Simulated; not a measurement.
## ZrS2: single-point calculation

ZrS2 (P-3m1, 3 atoms in the cell), computed with DFT PBEsol, scalar-relativistic, plane waves, PAW, PAW set soft_1, no spin polarisation.

The structure derives from an entry of the Crystallography Open Database. Figures and captions count atoms from 1; the log counts them from 0 in places.

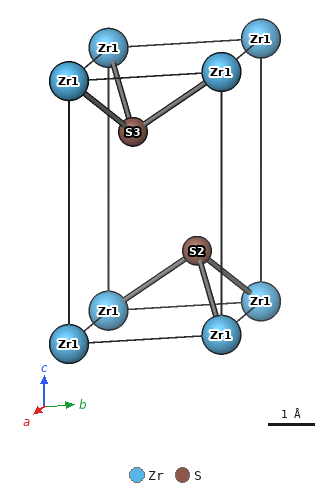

Figure 1. The input geometry (ball-and-stick view of the cell of the calculation, seen slightly off an axis; atoms are numbered from 1 in the order of the input).

## Input file
```yaml
crystal:
  lattice:
    - [3.4589, 0.0, 0.0]
    - [-1.72945, 2.9954952691, 0.0]
    - [0.0, 0.0, 5.8861223686]
  atoms:
    - { symbol: Zr, position: [0.0, 0.0, 0.0] }
    - { symbol: S, position: [0.3333333333, 0.6666666667, 0.2468067758] }
    - { symbol: S, position: [0.6666666667, 0.3333333333, 0.7531932242] }
basis:
  ecutwfc: 420
kpoints:
  mp_grid: { grid: [9, 9, 6] }
hamiltonian:
  xc: pbesol
  pseudopotentials: { kind: paw, paw: { folder: soft_1 } }
scf:
  occupations: { method: gaussian, width: 0.05 }
output:
  forces: true
  stress: true
  eigenvalues: true
  write_density: true
  write_potential: true
  elf: true
  volumetric_format: npy
```

Run on 1 thread of Arm Neoverse N1, 98 GiB of memory available, shared host.

Command:
```bash
dft run input.yaml --threads 1 --pin off --max-ram 2048MiB --backend cpu --events-out ev --progress --plain --runs-dir out
```

## The program's output
```
Warning: [file] the record states the generating functional pbe (its physics header spells it `PBE`), which answers neither for hamiltonian.xc's functional nor for the pbesol family's — results may be inconsistent (PPs are generated against a specific XC)
Warning: [file] the record states the generating functional pbe (its physics header spells it `PBE`), which answers neither for hamiltonian.xc's functional nor for the pbesol family's — results may be inconsistent (PPs are generated against a specific XC)
Engine: dft, aarch64-unknown-linux-gnu
Pseudopotentials: kind: paw
Pseudopotential: Zr, paw, valence charge 12, recommended cutoff 420 eV (normal), [file]
Pseudopotential: S, paw, valence charge 6, recommended cutoff 420 eV (normal), [file]
Functional definition: PBEsol
  exchange = pbesol_x
  correlation = pbesol_c
Crystal: 3 atoms, lattice volume = 60.987 Å³
Basis set: ecut = 420 eV, 1165 PW (Γ), exchange–correlation on 48×48×80 points (8 copies of the dense FFT grid, shifted against one another)
Bands: 16, of which v1, the nominal top of the filled ones, is band 12 counted from 1 (11 counted from 0)
Symmetry: 12 space group operations
Space group: P-3m1 (ITA 164), of the structure as read, at distance tolerance 3.9e-5 Å
k-points: 62 of 486
Non-local potential: Zr, projectors of the file, l = 0: 3, l = 1: 2, l = 2: 2, l = 3: 1
Non-local potential: S, projectors of the file, l = 0: 2, l = 1: 2, l = 2: 1
PAW form: soft (Blöchl's): semilocal exchange-correlation on the pseudo side does not see the compensation charge
PAW frozen core: Zr, regenerated for the run's functional, and the local potential with it (the file was generated under x = pbe(κ = 0.804, μ = 0.2195149727645171), c = pbe(β = 0.06672455060314922))
PAW frozen core: S, regenerated for the run's functional, and the local potential with it (the file was generated under x = pbe(κ = 0.804, μ = 0.2195149727645171), c = pbe(β = 0.06672455060314922))
PAW one-centre angular grid: Zr, 590 points (default); XC on 64 Gauss nodes
PAW one-centre angular grid: S, 110 points (default); XC on 64 Gauss nodes
Initial density: superposition of atomic densities (chi_scale 0.1, normalization cell, long waves kept (reshape's long-wave potential 0.06 eV rms))
Initial wavefunctions: pseudopotential atomic-orbital guess
Functional: x = pbesol(κ = 0.804, μ = 0.12345679012345678), c = pbesol(β = 0.046)
SCF iter   1: F=—  HF=-5904.976165 eV  |F-HF|=—  |Δ(HF+E_count)|=         —  Δρ=6.35e-2  dr2=9.90e0  ethr=3.10e-3  ⟨swp⟩=6.7  Hψ=6243  notcnv=0
preconditioner: auto → none  [insulator: Δε(μ)=0.165 eV  Ē_g=7.854 eV  σ=0.050 eV  W_gap=0.98  n_scr=10 (ndim 8)  ℏωp=19.0 eV  f_vac=0.000  D(μ)=0.04/eV (n_scr^D=0)  ε∞_Penn≈6.9]
SCF iter   2: F=—  HF=-5903.212096 eV  |F-HF|=—  |Δ(HF+E_count)|=    1.76e0  Δρ=2.63e-2  dr2=9.17e-1  ethr=3.10e-3  ⟨swp⟩=5.5  Hψ=3147  notcnv=0
SCF iter   3: F=—  HF=-5902.943399 eV  |F-HF|=—  |Δ(HF+E_count)|=   2.69e-1  Δρ=9.45e-3  dr2=5.89e-2  ethr=3.10e-3  ⟨swp⟩=2.8  Hψ=1897  notcnv=0
SCF iter   4: F=—  HF=-5902.933040 eV  |F-HF|=—  |Δ(HF+E_count)|=   1.04e-2  Δρ=1.96e-3  dr2=1.58e-3  ethr=2.45e-4  ⟨swp⟩=2.5  Hψ=1649  notcnv=0
SCF iter   5: F=—  HF=-5902.933128 eV  |F-HF|=—  |Δ(HF+E_count)|=   8.82e-5  Δρ=2.05e-4  dr2=1.94e-5  ethr=6.59e-6  ⟨swp⟩=2.7  Hψ=1847  notcnv=0
SCF iter   6: F=—  HF=-5902.933145 eV  |F-HF|=—  |Δ(HF+E_count)|=   1.69e-5  Δρ=4.40e-5  dr2=9.97e-7  ethr=8.08e-8  ⟨swp⟩=2.1  Hψ=1568  notcnv=0
SCF iter   7: F=-5902.933145 eV  HF=-5902.933145 eV  |F-HF|=8.36e-9  |Δ(HF+E_count)|=   8.21e-9  Δρ=6.16e-6  dr2=2.08e-8  ethr=4.17e-10  ⟨swp⟩=13.2  Hψ=8886  notcnv=0
SCF 1 converged in 7 iterations: F = -5902.933145 eV  dr2 = 2.08e-8
  greatest PAW one-centre occupation: 0.996 electrons in one spin orbital (limit 2), on the Zr atom at site 0 (counted from 0), in its partial waves of l = 0
```

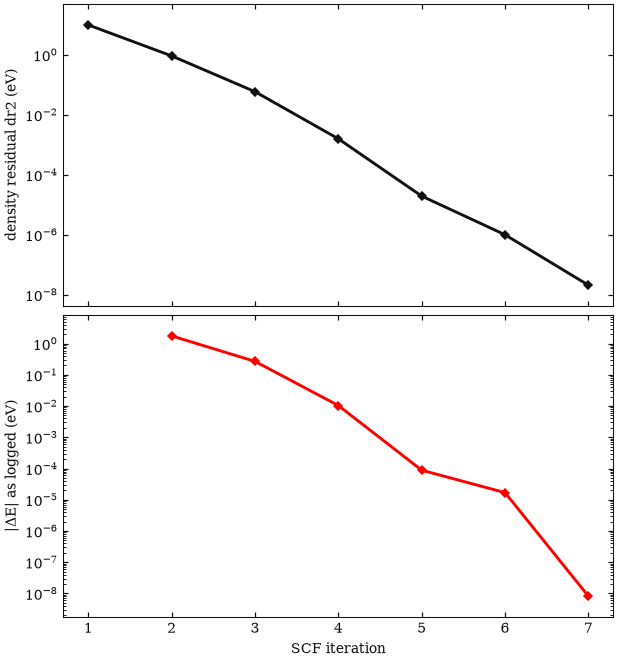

Figure 2. Convergence of the self-consistent field: density residual dr2 and size of the energy change against the SCF iteration. The residual falls at every step.

```
SCF converged after 7 iterations
Free energy (F): -5902.933145 eV
Harris-Foulkes:  -5902.933145 eV  (|F-HF|=8.36e-9)
Internal energy: -5902.933145 eV  (E = F + TS)
E sigma→0 (E₀):  -5902.933145 eV
Fermi energy:    8.727431 eV
--- Per-component energies (eV) ---
  E_band       = -133.713961
  E_kinetic    = 534.611271
  E_local      = -1274.267562  (includes V_loc(G=0)·N_el)
  E_nonlocal   = 144.768532
  E_hartree    = 463.915585
  E_xc         = -332.969517
  E_vxc        = -351.788662  (∫ρ·V_xc dr)
  E_paw        = -4094.496908  (= ΣΔE_a)
  E_vpaw       = -114.868091  (= ΣTr[D̂ρ^β])
  E_aug_tail   = -0.000025  (compensation charges beyond the density's cutoff)
  E_ewald      = -1344.784140
  E_core_change = 0.289620  (= ΣΔE_core)
  E_smearing   = -0.000000  (= −TS)
  E_closure    = 0.000000  (closes the sum)
  Σ components = -5902.933145   (vs F -5902.933145, Δ=0.00e0)
--- Forces (eV/Å), atoms counted from 1 ---
  atom   1  Zr     0.00000000     0.00000000     0.00000000
  atom   2  S      0.00000000    -0.00000000     1.09833257
  atom   3  S      0.00000000     0.00000000    -1.09833257
  max |Σ_I F_I| component: 1.85e-17 eV/Å
--- Stress (GPa, compression-positive) ---
       13.755009      -0.000000       0.000000
       -0.000000      13.755009       0.000000
       -0.000000       0.000000       8.182434
  P = ⅓ Tr σ = 11.8975 GPa (118.975 kbar)
--- Band table (eV; the first three rows and the last of 62) ---
  k-point 0: bands = ["-39.9868", "-18.2341", "-17.9494", "-17.9494", "-4.8485", "-3.0703", "3.2857", "5.4925", "5.4925", "8.1954", "8.5143", "8.5143", "10.0422", "10.0422", "10.4841", "13.7195"]
  k-point 1: bands = ["-39.9868", "-18.2344", "-17.9494", "-17.9494", "-4.7893", "-3.1762", "3.5062", "5.5010", "5.5010", "7.6759", "8.4795", "8.4795", "10.0332", "10.0332", "10.7891", "13.8186"]
  k-point 2: bands = ["-39.9868", "-18.2349", "-17.9494", "-17.9494", "-4.6457", "-3.4082", "4.0616", "5.5182", "5.5182", "6.7259", "8.4115", "8.4115", "10.0150", "10.0150", "11.1666", "14.0283"]
  k-point 61: bands = ["-39.9363", "-18.2987", "-18.2987", "-18.0945", "-3.1845", "-3.1845", "4.4384", "4.4384", "4.9803", "6.1490", "6.2584", "6.2584", "11.1264", "11.3743", "11.3743", "14.6767"]
```

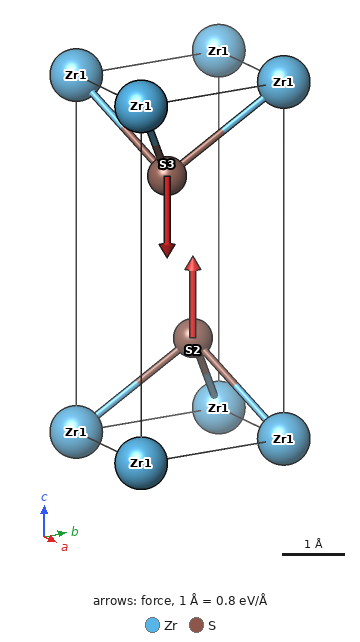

Figure 3. Forces on the atoms as red arrows (ball-and-stick view of the cell of the calculation, seen slightly off an axis; atoms are numbered from 1 in the order of the input). The largest act on S2, S3 (1.10 eV/Å). The geometry is not a stationary point of this energy.

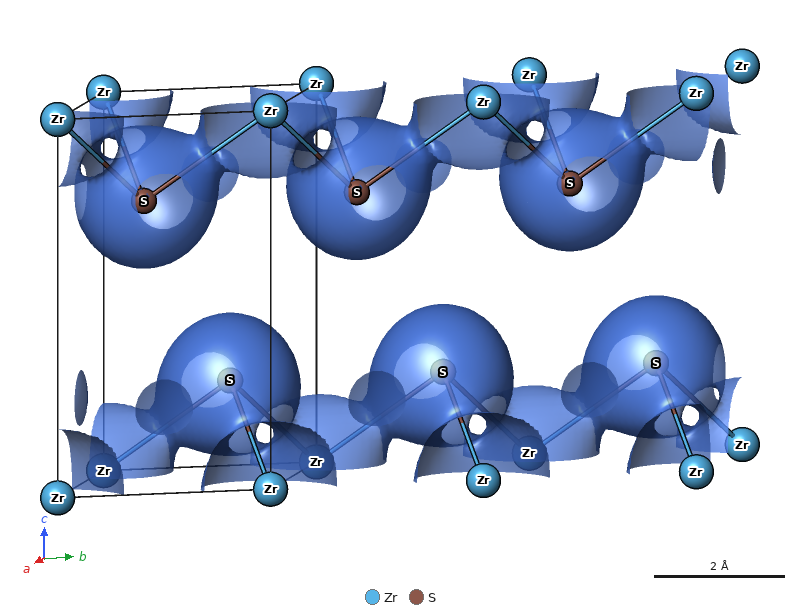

Figure 4. Isosurface of the valence electron density at 0.4 e/Å³ (blue), seen slightly off an axis. Sticks mark near contacts. The outline is the cell set on symmetry axes. At this value the density is joined into sheets; it holds about 75 % of the electrons treated as valence (semicore included). On the grid the lowest density along these lines, outside the cores, is 0.5 e/Å³ (Zr–S, 2.47 Å). The fields are those of the smooth PAW valence density.

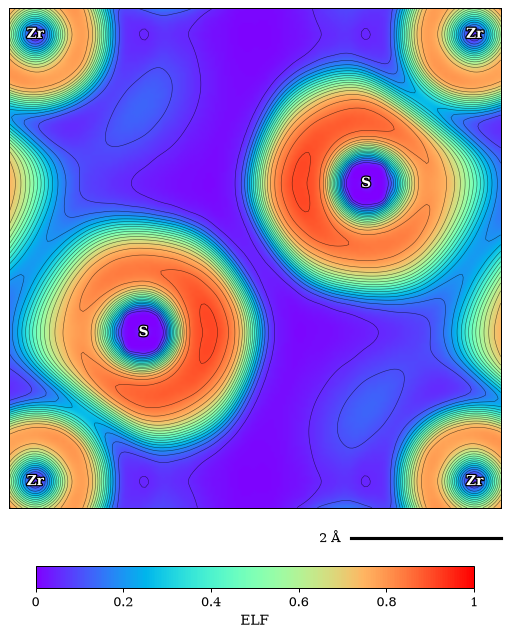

Figure 5. Electron localisation function on the (110) plane of the conventional cell. Zr–S (2.47 Å): the ELF is about 0.35 at the midpoint. The strong features right at Zr lie inside the PAW spheres (semicore, d or f shells) and say nothing about bonding.

## Summary

| quantity | value |
| --- | --- |
| outcome | converged |
| space group (tolerance 0.01 Å) | P-3m1 (164) |
| electrons treated | 24 |
| free energy | −5902.9331 eV |
| Fermi energy | 8.727 eV |
| gap on the k-point mesh | 0.43 eV |
| pressure | 11.90 GPa |
| largest force (length of the vector) | 1.098 eV/Å |
| wall time | 8.6 s |
| peak memory | 0.34 GiB |

The program warns: the PAW datasets were made with another functional. The cell is under a pressure of 11.9 GPa at this level, so it is not at its equilibrium volume.
